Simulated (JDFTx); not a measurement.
**Run report: KF, band-structure run**

System: KF (2 atoms in the cell).
Method: Kohn-Sham DFT of a periodic cell, LDA, PseudoDojo-SR-LDA-0.4.1-standard, no spin polarisation (JDFTx 1.7.0 (patched build)).

The structure derives from an entry of the Crystallography Open Database.

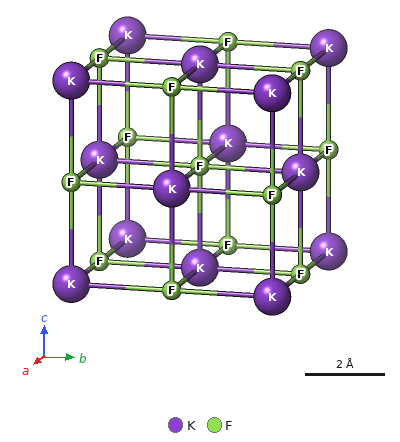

*The structure as given in the input (ball-and-stick view of the cell 4 times as large as that of the calculation, set on its symmetry axes, seen slightly off an axis). An atom can appear more than once, as a periodic image.*

Near neighbours in the periodic cell (some may lie outside the picture): K has 6 F at 2.67 Å; F has 6 K at 2.67 Å.

Input file:
```
lattice \
    0.0000000000     5.0490647461     5.0490647461 \
    5.0490647461     0.0000000000     5.0490647461 \
    5.0490647461     5.0490647461     0.0000000000
coords-type Cartesian
ion K      0.0000000000     0.0000000000     0.0000000000 1
ion F      5.0490647461     5.0490647461     5.0490647461 1

ion-species pseudo/K.upf
ion-species pseudo/F.upf
elec-cutoff 42 336
elec-ex-corr lda-PW
elec-smearing Fermi 0.0018374661
elec-n-bands 14
electronic-minimize nIterations 30 energyDiffThreshold 1e-06
davidson-band-ratio 1.3
forces-output-coords Cartesian
include path.kpoints
symmetries none
fix-electron-density run.$VAR

dump-name bands.$VAR
dump End Ecomponents EigStats BandEigs Kpoints Forces
```

File path.kpoints:
```
kpoint +0.0000000000 +0.0000000000 +0.0000000000 0.020000000000
kpoint +0.0714285714 +0.0000000000 +0.0714285714 0.020000000000
kpoint +0.1428571429 +0.0000000000 +0.1428571429 0.020000000000
kpoint +0.2142857143 +0.0000000000 +0.2142857143 0.020000000000
kpoint +0.2857142857 +0.0000000000 +0.2857142857 0.020000000000
kpoint +0.3571428571 +0.0000000000 +0.3571428571 0.020000000000
kpoint +0.4285714286 +0.0000000000 +0.4285714286 0.020000000000
kpoint +0.5000000000 +0.0000000000 +0.5000000000 0.020000000000
kpoint +0.5000000000 +0.0833333333 +0.5833333333 0.020000000000
kpoint +0.5000000000 +0.1666666667 +0.6666666667 0.020000000000
kpoint +0.5000000000 +0.2500000000 +0.7500000000 0.020000000000
kpoint +0.4375000000 +0.3125000000 +0.7500000000 0.020000000000
kpoint +0.3750000000 +0.3750000000 +0.7500000000 0.020000000000
kpoint +0.3281250000 +0.3281250000 +0.6562500000 0.020000000000
kpoint +0.2812500000 +0.2812500000 +0.5625000000 0.020000000000
kpoint +0.2343750000 +0.2343750000 +0.4687500000 0.020000000000
kpoint +0.1875000000 +0.1875000000 +0.3750000000 0.020000000000
kpoint +0.1406250000 +0.1406250000 +0.2812500000 0.020000000000
kpoint +0.0937500000 +0.0937500000 +0.1875000000 0.020000000000
kpoint +0.0468750000 +0.0468750000 +0.0937500000 0.020000000000
kpoint +0.0000000000 +0.0000000000 +0.0000000000 0.020000000000
kpoint +0.0833333333 +0.0833333333 +0.0833333333 0.020000000000
kpoint +0.1666666667 +0.1666666667 +0.1666666667 0.020000000000
kpoint +0.2500000000 +0.2500000000 +0.2500000000 0.020000000000
kpoint +0.3333333333 +0.3333333333 +0.3333333333 0.020000000000
kpoint +0.4166666667 +0.4166666667 +0.4166666667 0.020000000000
kpoint +0.5000000000 +0.5000000000 +0.5000000000 0.020000000000
kpoint +0.5250000000 +0.4500000000 +0.5250000000 0.020000000000
kpoint +0.5500000000 +0.4000000000 +0.5500000000 0.020000000000
kpoint +0.5750000000 +0.3500000000 +0.5750000000 0.020000000000
kpoint +0.6000000000 +0.3000000000 +0.6000000000 0.020000000000
kpoint +0.6250000000 +0.2500000000 +0.6250000000 0.020000000000
kpoint +0.5625000000 +0.2500000000 +0.6875000000 0.020000000000
kpoint +0.5000000000 +0.2500000000 +0.7500000000 0.020000000000
kpoint +0.5000000000 +0.2916666667 +0.7083333333 0.020000000000
kpoint +0.5000000000 +0.3333333333 +0.6666666667 0.020000000000
kpoint +0.5000000000 +0.3750000000 +0.6250000000 0.020000000000
kpoint +0.5000000000 +0.4166666667 +0.5833333333 0.020000000000
kpoint +0.5000000000 +0.4583333333 +0.5416666667 0.020000000000
kpoint +0.5000000000 +0.5000000000 +0.5000000000 0.020000000000
kpoint +0.4791666667 +0.4791666667 +0.5416666667 0.020000000000
kpoint +0.4583333333 +0.4583333333 +0.5833333333 0.020000000000
kpoint +0.4375000000 +0.4375000000 +0.6250000000 0.020000000000
kpoint +0.4166666667 +0.4166666667 +0.6666666667 0.020000000000
kpoint +0.3958333333 +0.3958333333 +0.7083333333 0.020000000000
kpoint +0.3750000000 +0.3750000000 +0.7500000000 0.020000000000
kpoint +0.6250000000 +0.2500000000 +0.6250000000 0.020000000000
kpoint +0.5833333333 +0.1666666667 +0.5833333333 0.020000000000
kpoint +0.5416666667 +0.0833333333 +0.5416666667 0.020000000000
kpoint +0.5000000000 +0.0000000000 +0.5000000000 0.020000000000
```

Machine: 2 threads of Intel Xeon (Sapphire Rapids), 32 GiB of memory available, shared host.

Run as:
```bash
jdftx -c 2 -i bands.in -o bands.out
```

What the program printed:
```
*************** JDFTx 1.7.0 (patched build) ***************

Input parsed successfully to the following command list (including defaults):
[... the input with its defaults ...]

---------- Initializing the Grid ----------
R =
[            0      5.04906      5.04906  ]
[      5.04906            0      5.04906  ]
[      5.04906      5.04906            0  ]
unit cell volume = 257.432
G =
[  -0.622213   0.622213   0.622213  ]
[   0.622213  -0.622213   0.622213  ]
[   0.622213   0.622213  -0.622213  ]
Minimum fftbox size, Smin = [  60  60  60  ]
Chosen fftbox size, S = [  60  60  60  ]

---------- Initializing tighter grid for wavefunction operations ----------
R =
[            0      5.04906      5.04906  ]
[      5.04906            0      5.04906  ]
[      5.04906      5.04906            0  ]
unit cell volume = 257.432
G =
[  -0.622213   0.622213   0.622213  ]
[   0.622213  -0.622213   0.622213  ]
[   0.622213   0.622213  -0.622213  ]
Minimum fftbox size, Smin = [  44  44  44  ]
Chosen fftbox size, S = [  48  48  48  ]

---------- Exchange Correlation functional ----------
Initalized Slater LDA exchange.
Initalized Perdew-Wang LDA correlation.

---------- Setting up pseudopotentials ----------
Width of ionic core gaussian charges (only for fluid interactions / plotting) set to 0

Reading pseudopotential file 'pseudo/K.upf':
  'K' pseudopotential, 'SLA  PW   NOGX NOGC' functional
  Generated using ONCVPSP code by D. R. Hamann
  9 valence electrons, 3 orbitals, 6 projectors, 1001 radial grid points, with lMax = 2
    3S    l: 0   occupation:  2.0   eigenvalue: -1.292907
    3P    l: 1   occupation:  6.0   eigenvalue: -0.692317
    4S    l: 0   occupation:  1.0   eigenvalue: -0.089219
  WARNING: large normalization error in atomic orbital 2s (integral: 0.983987).
  Core radius for overlap checks: 1.56 bohrs.

Reading pseudopotential file 'pseudo/F.upf':
  'F' pseudopotential, 'SLA  PW   NOGX NOGC' functional
  Generated using ONCVPSP code by D. R. Hamann
  7 valence electrons, 2 orbitals, 5 projectors, 824 radial grid points, with lMax = 2
    2S    l: 0   occupation:  2.0   eigenvalue: -1.089583
    2P    l: 1   occupation:  5.0   eigenvalue: -0.415093
  Core radius for overlap checks: 1.56 bohrs.

Initialized 2 species with 2 total atoms.

Folded 50 k-points by 1x1x1 to 50 k-points.

---------- Setting up k-points, bands, fillings ----------
No reducable k-points.
Computing the number of bands and number of electrons
Calculating initial fillings.
nElectrons:  16.000000   nBands: 14   nStates: 50

----- Setting up reduced wavefunction bases (one per k-point) -----
average nbasis = 3342.740 , ideal nbasis = 3346.808

---------- Setting up ewald sum ----------
Optimum gaussian width for ewald sums = 2.293198 bohr.
Real space sum over 1331 unit cells with max indices [  5  5  5  ]
Reciprocal space sum over 2197 terms with max indices [  6  6  6  ]

---------- Allocating electronic variables ----------
Reading n from file 'run.n' ... done
Initializing wave functions:  linear combination of atomic orbitals
Note: number of bands (14) exceeds available atomic orbitals (9)

----------- Band structure minimization -------------
Minimization will be done independently for each quantum number.

---- Minimization of quantum number:     0  [ +0.0000000 +0.0000000 +0.0000000 ]  0.040000000 ----
BandDavidson: Iter:   0  Eband: +0.076623461498629
BandDavidson: Iter:   1  Eband: +0.039807126758036  dEband: -3.681633e-02
BandDavidson: Iter:   2  Eband: +0.022671658054196  dEband: -1.713547e-02
BandDavidson: Iter:   3  Eband: +0.017389523745386  dEband: -5.282134e-03
[... 874 lines of inner loops ...]
BandDavidson: Iter:  13  Eband: +0.020801136630724  dEband: -1.933529e-06
BandDavidson: Iter:  14  Eband: +0.020800465707396  dEband: -6.709233e-07
BandDavidson: Converged (dEband<1.000000e-06)
	FillingsUpdate:  mu: +0.100000000  nElectrons: 16.000000

Dumping 'bands.eigStats' ...
	eMin: -0.902945 at state 0 ( [ +0.000000 +0.000000 +0.000000 ] spin 0 )
	HOMO: +0.039971 at state 20 ( [ +0.000000 +0.000000 +0.000000 ] spin 0 )
	mu  : +0.100000
	LUMO: +0.253855 at state 0 ( [ +0.000000 +0.000000 +0.000000 ] spin 0 )
	eMax: +0.586668 at state 47 ( [ -0.416667 +0.166667 -0.416667 ] spin 0 )
	HOMO-LUMO gap: +0.213885
	Optical gap  : +0.213885 at state 20 ( [ +0.000000 +0.000000 +0.000000 ] spin 0 )
Done!
```

Key numbers:

- outcome: converged
- space group (tolerance 0.01 Å): Fm-3m (225)
- electrons treated: 16
- gap on the band path: 5.82 eV
- wall time: 21 s (CPU time 37 s)
- peak memory: 0.09 GiB

Notes:

Notes on the run: WARNING: large normalization error in atomic orbital 2s (integral: 0.983987).
